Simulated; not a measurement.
Read the following structure.

```
Fe Co
1.0
     2.81839    0.00000    0.00000
     0.00000    2.81839    0.00000
     0.00000    0.00000    2.81839
Fe Co
1 1
Cartesian
  1.4092 1.4092 1.4092
  0.0000 0.0000 0.0000
```

What does this file describe?

It has the composition FeCo. The symmetry is that of Pm-3m (No. 221), on a primitive cubic lattice. This arrangement goes by the name caesium chloride (CsCl, B2) type. The cell comprises 1 formula unit: 1 Fe, 1 Co. The coordination shell of Fe holds eight Co in a cubic arrangement at 2.44 Å. Co bonds to eight Fe in a cubic arrangement at 2.44 Å. Not all metal-metal contacts are counted. The bonds build a three-dimensional framework.

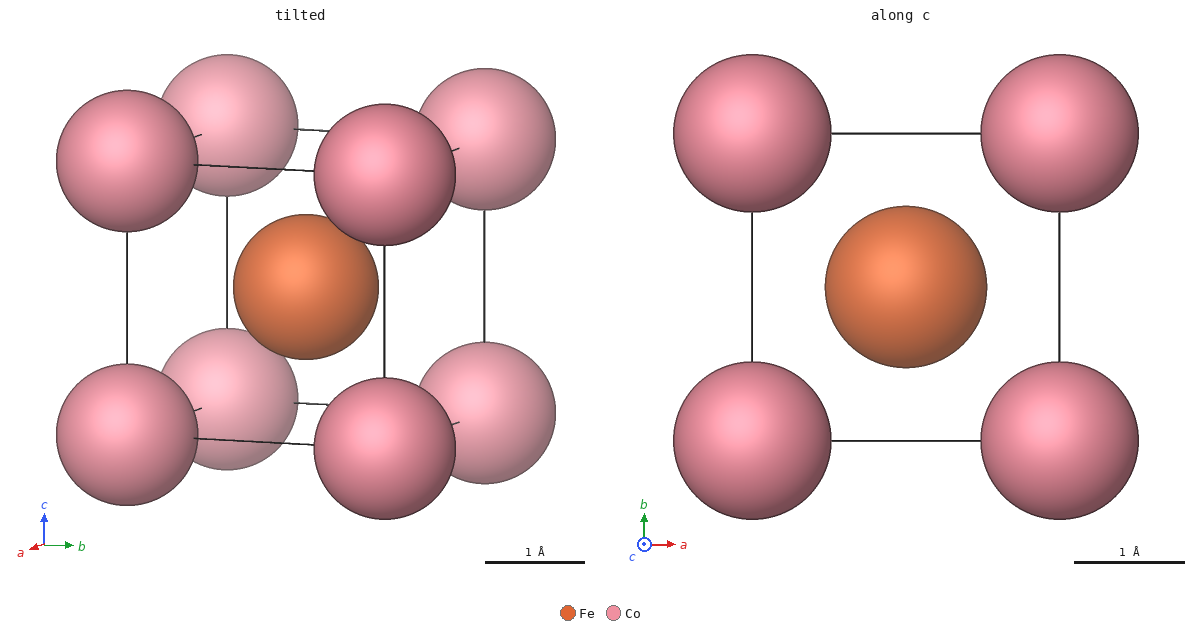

Shown here is a spheres-only view of the crystal, taken slightly off an axis and along the c axis. The edges of the conventional unit cell are marked.

It goes back to a structure as deposited in the Crystallography Open Database. The cell was then strained or its atoms displaced on purpose. A calculation with the program used it as input.

At this level of theory the cell isn't at rest (stretched, at -13 GPa), so its distances can differ from those at equilibrium, the more so the softer the solid.

Cost: the run behind this (2 atoms in its input) took 36 s of wall time on one thread (processor not recorded). The program was a development build.
